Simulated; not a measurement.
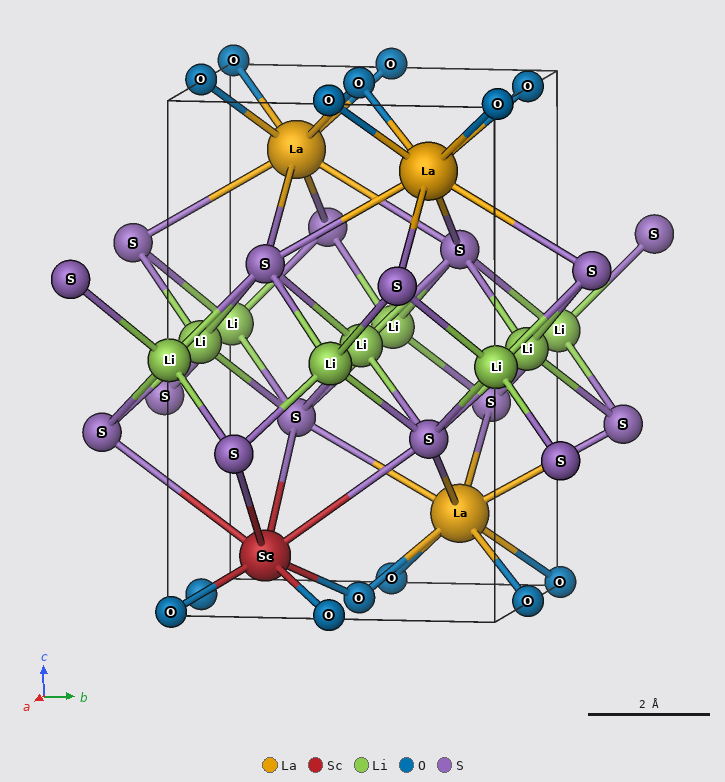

Figure 1. The structure as given in the input (ball-and-stick view of the cell of the calculation, seen slightly off an axis; bonded neighbours outside the cell are drawn too).

Li₄La₃ScS₄O₄: single-point calculation

Li₄La₃ScS₄O₄ (16 atoms in the cell), computed with DFT, PBEsol, plane waves, PAW, no spin polarisation.

The structure derives from a Materials Project entry.

**The input**
```yaml
crystal:
  lattice:
    - [-3.8990785118, -3.8989287299, 0.0041582098]
    - [3.8985835879, -3.8984338059, 0.0016559826]
    - [-0.0027495144, -0.0063887907, 8.5876269966]
  atoms:
    - { symbol: La, position: [0.7496735503, 0.7499229511, 0.8553388018] }
    - { symbol: La, position: [0.2494170662, 0.2500403767, 0.8553377139] }
    - { symbol: Sc, position: [0.748652688, 0.2496221659, 0.1018076755] }
    - { symbol: La, position: [0.2490434989, 0.7497925444, 0.1550048341] }
    - { symbol: Li, position: [-0.0032665431, 0.4966612703, 0.4956727849] }
    - { symbol: Li, position: [0.5040062908, 0.0039081329, 0.4958841824] }
    - { symbol: Li, position: [0.9968258229, 0.0039654699, 0.4957612621] }
    - { symbol: Li, position: [0.5040361659, 0.4967738833, 0.4958240287] }
    - { symbol: O, position: [0.9909162469, 0.0081680741, 0.0066002688] }
    - { symbol: O, position: [0.507529442, 0.4915861795, 0.0064597621] }
    - { symbol: O, position: [-0.0090780912, 0.4915403836, 0.0066954316] }
    - { symbol: O, position: [0.5075198534, 0.0081380865, 0.006370372] }
    - { symbol: S, position: [0.2499112259, 0.7501282276, 0.6675030265] }
    - { symbol: S, position: [0.7501357803, 0.2502587979, 0.6685943771] }
    - { symbol: S, position: [0.251305428, 0.2502774174, 0.3349856647] }
    - { symbol: S, position: [0.7502955157, 0.7507258589, 0.334965707] }
kpoints:
  mp_grid: { grid: [4, 4, 2] }
hamiltonian:
  xc: pbesol
scf:
  occupations: { method: gaussian, width: 0.02 }
output:
  forces: true
  eigenvalues: true
  stress: true
accuracy: medium
```

Launched with:
```bash
dft run input.yaml --threads 8 --pin off --max-ram 14336MiB --backend cpu --events-out ev --progress --plain --runs-dir out
```

**Log**
```
Engine: dft, aarch64-unknown-linux-gnu
Pseudopotentials: kind: paw
Pseudopotential: La, paw, valence charge 11, recommended cutoff 420 eV (normal), La.paw
Pseudopotential: Sc, paw, valence charge 11, recommended cutoff 420 eV (normal), Sc.paw
Pseudopotential: Li, paw, valence charge 3, recommended cutoff 420 eV (normal), Li.paw
Pseudopotential: O, paw, valence charge 6, recommended cutoff 420 eV (normal), O.paw
Pseudopotential: S, paw, valence charge 6, recommended cutoff 420 eV (normal), S.paw
Functional definition: PBEsol
  exchange = pbesol_x
  correlation = pbesol_c
Crystal: 16 atoms, lattice volume = 261.069 Å³
Basis set: ecut = 420 eV, 5073 PW (Γ), exchange–correlation on 80×80×120 points (8 copies of the dense FFT grid, shifted against one another)
Bands: 68, of which v1, the nominal top of the filled ones, is band 52 counted from 1 (51 counted from 0)
Symmetry: 1 space group operations
Space group: P1 (ITA 1), of the structure as read, at distance tolerance 6.4e-5 Å
k-points: 20 of 32 (time reversal used)
Non-local potential: La, projectors of the file, l = 0: 3, l = 1: 2, l = 2: 2, l = 3: 3
Non-local potential: Sc, projectors of the file, l = 0: 3, l = 1: 2, l = 2: 3, l = 3: 1
Non-local potential: Li, projectors of the file, l = 0: 3, l = 1: 2, l = 2: 1
Non-local potential: O, projectors of the file, l = 0: 2, l = 1: 2, l = 2: 1
Non-local potential: S, projectors of the file, l = 0: 2, l = 1: 2, l = 2: 2
PAW form: soft (Blöchl's): semilocal exchange-correlation on the pseudo side does not see the compensation charge
PAW frozen core: La, regenerated for the run's functional, and the local potential with it (the file was generated under x = pbe(κ = 0.804, μ = 0.2195149727645171), c = pbe(β = 0.06672455060314922))
PAW frozen core: Sc, regenerated for the run's functional, and the local potential with it (the file was generated under x = pbe(κ = 0.804, μ = 0.2195149727645171), c = pbe(β = 0.06672455060314922))
PAW frozen core: O, regenerated for the run's functional, and the local potential with it (the file was generated under x = pbe(κ = 0.804, μ = 0.2195149727645171), c = pbe(β = 0.06672455060314922))
PAW frozen core: S, regenerated for the run's functional, and the local potential with it (the file was generated under x = pbe(κ = 0.804, μ = 0.2195149727645171), c = pbe(β = 0.06672455060314922))
PAW one-centre angular grid: La, 590 points (default); XC on 64 Gauss nodes
PAW one-centre angular grid: Sc, 590 points (default); XC on 64 Gauss nodes
PAW one-centre angular grid: Li, 110 points (default); XC on 64 Gauss nodes
PAW one-centre angular grid: O, 110 points (default); XC on 64 Gauss nodes
PAW one-centre angular grid: S, 110 points (default); XC on 64 Gauss nodes
Initial density: superposition of atomic densities (neutral atoms: chi_scale 0, normalization atom), corrected by the library's trained network
Initial wavefunctions: pseudopotential atomic-orbital guess
Functional: x = pbesol(κ = 0.804, μ = 0.12345679012345678), c = pbesol(β = 0.046)
SCF iter   1: F=—  HF=-27219.422053 eV  |F-HF|=—  |Δ(HF+E_count)|=         —  Δρ=8.66e-3  dr2=2.00e-1  ethr=1.77e-3  ⟨swp⟩=8.2  Hψ=6666  notcnv=0
preconditioner: auto → Resta (q_TF=auto, 2.340 Å⁻¹)  ε∞=4.6  [insulator: Δε(μ)=2.617 eV  Ē_g=10.928 eV  σ=0.020 eV  W_gap=1.00  n_scr=50 (ndim 8)  ℏωp=20.8 eV  f_vac=0.000  D(μ)=0.00/eV (n_scr^D=0)  ε∞_Penn≈4.6]
SCF iter   2: F=—  HF=-27219.379054 eV  |F-HF|=—  |Δ(HF+E_count)|=   4.30e-2  Δρ=3.06e-3  dr2=3.34e-2  ethr=1.92e-4  ⟨swp⟩=3.5  Hψ=2617  notcnv=0  defer=218
SCF iter   3: F=—  HF=-27219.373828 eV  |F-HF|=—  |Δ(HF+E_count)|=   5.23e-3  Δρ=1.48e-3  dr2=6.04e-3  ethr=3.21e-5  ⟨swp⟩=3.3  Hψ=1904  notcnv=0  defer=78
automatic band count: iteration 3 solves 61 bands in place of 68: the levels show a gap, and the empty bands left out lie too high to hold charge; the band table lists the bands solved (type scf.n_extra_bands for more)
SCF iter   4: F=—  HF=-27219.373347 eV  |F-HF|=—  |Δ(HF+E_count)|=   4.81e-4  Δρ=6.67e-4  dr2=1.57e-3  ethr=5.80e-6  ⟨swp⟩=2.9  Hψ=2135  notcnv=0  defer=78
SCF iter   5: F=—  HF=-27219.373248 eV  |F-HF|=—  |Δ(HF+E_count)|=   9.92e-5  Δρ=1.52e-4  dr2=8.97e-5  ethr=1.51e-6  ⟨swp⟩=2.4  Hψ=1730  notcnv=0  defer=78
SCF iter   6: F=—  HF=-27219.373276 eV  |F-HF|=—  |Δ(HF+E_count)|=   2.87e-5  Δρ=2.67e-5  dr2=3.36e-6  ethr=8.62e-8  ⟨swp⟩=2.0  Hψ=1788  notcnv=0  defer=78
SCF iter   7: F=—  HF=-27219.373277 eV  |F-HF|=—  |Δ(HF+E_count)|=   1.18e-7  Δρ=8.66e-6  dr2=3.12e-7  ethr=3.24e-9  ⟨swp⟩=2.0  Hψ=2180  notcnv=0  defer=78
SCF iter   8: F=—  HF=-27219.373277 eV  |F-HF|=—  |Δ(HF+E_count)|=   4.72e-8  Δρ=6.91e-6  dr2=1.15e-7  ethr=9.62e-11  ⟨swp⟩=14.2  Hψ=6004  notcnv=0
SCF iter   9: F=-27219.373277 eV  HF=-27219.373277 eV  |F-HF|=1.37e-8  |Δ(HF+E_count)|=   1.63e-8  Δρ=2.99e-6  dr2=2.18e-8  ethr=9.62e-11  ⟨swp⟩=4.1  Hψ=4193  notcnv=0
SCF 1 converged in 9 iterations: F = -27219.373277 eV  dr2 = 2.18e-8
  greatest PAW one-centre occupation: 1.000 electrons in one spin orbital (limit 2), on the Li atom at site 5 (counted from 0), in its partial waves of l = 0
```

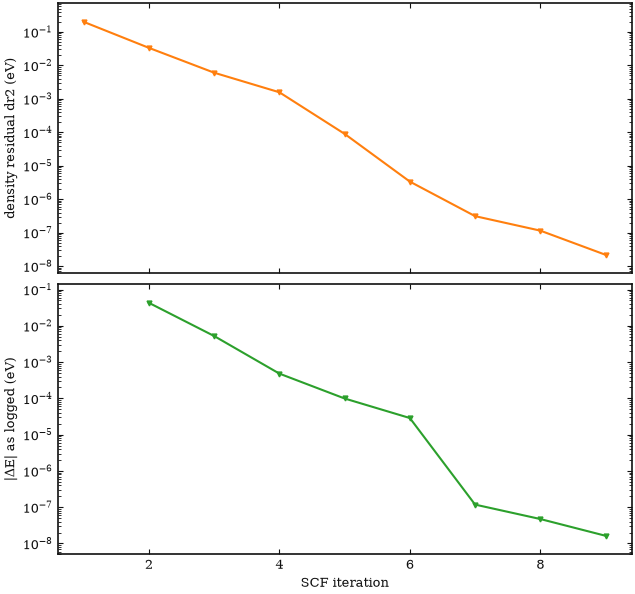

Figure 2. Convergence of the self-consistent field: density residual dr2 and size of the energy change against the SCF iteration. The residual falls at every step.

```
SCF converged after 9 iterations
Free energy (F): -27219.373277 eV
Harris-Foulkes:  -27219.373277 eV  (|F-HF|=1.37e-8)
Internal energy: -27219.373277 eV  (E = F + TS)
E sigma→0 (E₀):  -27219.373277 eV
Fermi energy:    8.705376 eV
--- Per-component energies (eV) ---
  E_band       = -589.781593
  E_kinetic    = 2065.613602
  E_local      = -5722.482947  (includes V_loc(G=0)·N_el)
  E_nonlocal   = 549.041653
  E_hartree    = 2201.292484
  E_xc         = -1247.084921
  E_vxc        = -1362.511316  (∫ρ·V_xc dr)
  E_paw        = -19944.286065  (= ΣΔE_a)
  E_vpaw       = -522.037468  (= ΣTr[D̂ρ^β])
  E_aug_tail   = 0.009845  (compensation charges beyond the density's cutoff)
  E_ewald      = -5122.503430
  E_core_change = 1.026502  (= ΣΔE_core)
  E_smearing   = -0.000000  (= −TS)
  E_closure    = 0.000000  (closes the sum)
  Σ components = -27219.373277   (vs F -27219.373277, Δ=0.00e0)
--- Forces (eV/Å), atoms counted from 1 ---
  atom   1  La    -0.00157731    -0.00236183     0.00306255
  atom   2  La     0.00072243    -0.00062757     0.00349856
  atom   3  Sc     0.00130103     0.00281339    -0.00589478
  atom   4  La    -0.00094942    -0.00198939    -0.02427347
  atom   5  Li     0.00002068     0.00068501     0.00246140
  atom   6  Li     0.00025357    -0.00033496     0.00221927
  atom   7  Li     0.00143197     0.00061092     0.00216615
  atom   8  Li    -0.00032176     0.00076629     0.00209293
  atom   9  O     -0.00664663    -0.00207473     0.00247952
  atom  10  O      0.00586157    -0.00107959     0.00342831
  atom  11  O     -0.00041270    -0.00593052     0.00222286
  atom  12  O     -0.00007746     0.00682504     0.00307680
  atom  13  S      0.00008996    -0.00001948     0.00349753
  atom  14  S     -0.00041836     0.00108293     0.00862625
  atom  15  S      0.00121414     0.00080845    -0.00457320
  atom  16  S     -0.00049326     0.00082020    -0.00405111
  max |Σ_I F_I| component: 3.96e-5 eV/Å
--- Stress (GPa, compression-positive) ---
        0.061126      -0.006529       0.005215
       -0.006529       0.066353       0.011286
        0.005215       0.011286       0.023434
  P = ⅓ Tr σ = 0.0503 GPa (0.503 kbar)
--- Band table (eV; the first three rows and the last of 20) ---
  k-point 0: bands = ["-40.8102", "-36.1097", "-36.0863", "-36.0855", "-36.0640", "-23.1473", "-22.9842", "-22.9142", "-19.6850", "-19.5883", "-19.5883", "-10.4929", "-10.4919", "-10.4848", "-9.1230", "-7.0219", "-7.0218", "-7.0049", "-6.9070", "-6.6759", "-6.6758", "-5.7469", "-5.2859", "-5.2858", "-3.4835", "-3.3609", "-3.2554", "-3.0498", "3.4317", "3.6827", "3.9963", "3.9966", "4.1172", "4.1478", "4.9602", "4.9604", "5.1914", "5.4238", "5.4944", "5.4949", "5.6227", "5.6233", "5.7406", "5.8815", "5.8818", "5.9366", "6.1106", "6.3756", "6.3759", "7.1895", "7.3415", "7.3418", "10.0689", "10.4276", "10.5486", "11.1452", "11.3182", "11.3187", "11.3642", "11.4087", "11.4720"]
  k-point 1: bands = ["-40.8102", "-36.1097", "-36.0863", "-36.0855", "-36.0640", "-23.1473", "-22.9842", "-22.9142", "-19.6850", "-19.5883", "-19.5883", "-10.4929", "-10.4919", "-10.4846", "-9.1230", "-7.0217", "-7.0216", "-7.0058", "-6.9190", "-6.6762", "-6.6760", "-5.7223", "-5.2859", "-5.2858", "-3.5727", "-3.3517", "-3.1798", "-3.0433", "3.2918", "3.5536", "4.0104", "4.0112", "4.0135", "4.1183", "4.9865", "4.9867", "5.3907", "5.3910", "5.4237", "5.4977", "5.4983", "5.7765", "5.9363", "6.0059", "6.0063", "6.0316", "6.3395", "6.4900", "6.6088", "6.6093", "7.1511", "7.1515", "10.3425", "10.5100", "10.7047", "11.0392", "11.2131", "11.3606", "11.3611", "11.4103", "11.4330"]
  k-point 2: bands = ["-40.8102", "-36.1064", "-36.0896", "-36.0825", "-36.0670", "-23.1269", "-22.9851", "-22.9348", "-19.6865", "-19.5878", "-19.5850", "-10.5905", "-10.3834", "-10.3752", "-9.4086", "-7.1677", "-7.0211", "-6.8375", "-6.8296", "-6.7856", "-6.5204", "-5.5329", "-5.4448", "-5.3030", "-3.4883", "-3.3341", "-3.1994", "-3.0601", "3.5258", "3.8569", "4.0582", "4.1075", "4.1269", "4.2097", "4.8091", "4.9504", "5.0452", "5.1252", "5.2439", "5.4797", "5.6292", "5.6472", "5.8814", "5.8841", "5.9518", "6.1430", "6.1452", "6.3567", "6.4621", "6.7288", "7.0468", "7.1069", "10.2941", "10.8255", "10.9433", "11.0250", "11.3480", "11.3544", "11.4203", "11.6094", "11.6424"]
  k-point 19: bands = ["-40.8102", "-36.0922", "-36.0881", "-36.0847", "-36.0805", "-23.0670", "-22.9899", "-22.9895", "-19.6909", "-19.5833", "-19.5833", "-10.5161", "-10.4946", "-10.0515", "-10.0514", "-6.8708", "-6.7814", "-6.7813", "-6.6817", "-6.6385", "-6.0366", "-5.8895", "-5.8889", "-5.8267", "-3.2347", "-3.2101", "-3.0782", "-3.0781", "4.2096", "4.2101", "4.2245", "4.3608", "4.3754", "4.3755", "4.4417", "4.4514", "4.6089", "4.6089", "4.6188", "4.9613", "5.2229", "5.8053", "5.9564", "5.9568", "6.3671", "6.4661", "6.5706", "6.5708", "6.7098", "6.7103", "6.7189", "7.2092", "10.9072", "10.9710", "10.9710", "11.0921", "11.3771", "11.3777", "11.4430", "11.5427", "11.5485"]
```

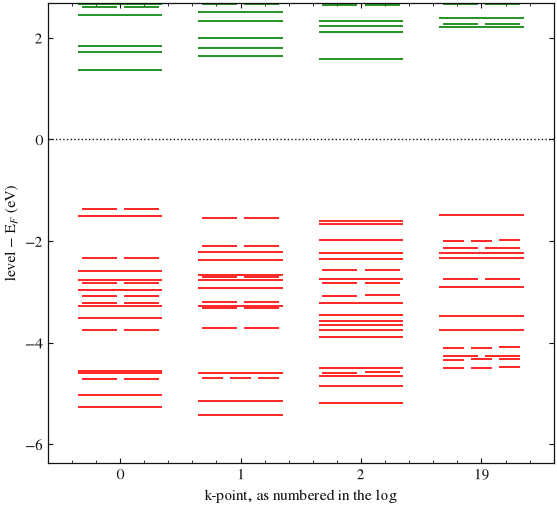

Figure 3. Kohn–Sham levels near the Fermi level (dotted) at the few k-points that the log prints; levels within 0.02 eV of each other stand side by side. Among these points the highest filled and lowest empty levels are 2.73 eV apart, which is the gap on the mesh.

**Summary**

```tsv
quantity	value
outcome	converged
electrons treated	104
free energy	−27219.3733 eV
Fermi energy	8.705 eV
gap on the k-point mesh	2.73 eV
largest force (length of the vector)	0.024 eV/Å
hardware	8 threads of Arm Neoverse V1, 24 GiB of memory available, shared host
wall time	7.4 s (CPU time 50 s)
peak memory	1.1 GiB
```

**Remarks**

Settings chosen away from the usual ones: accuracy set to medium; basis.ecutwfc removed.
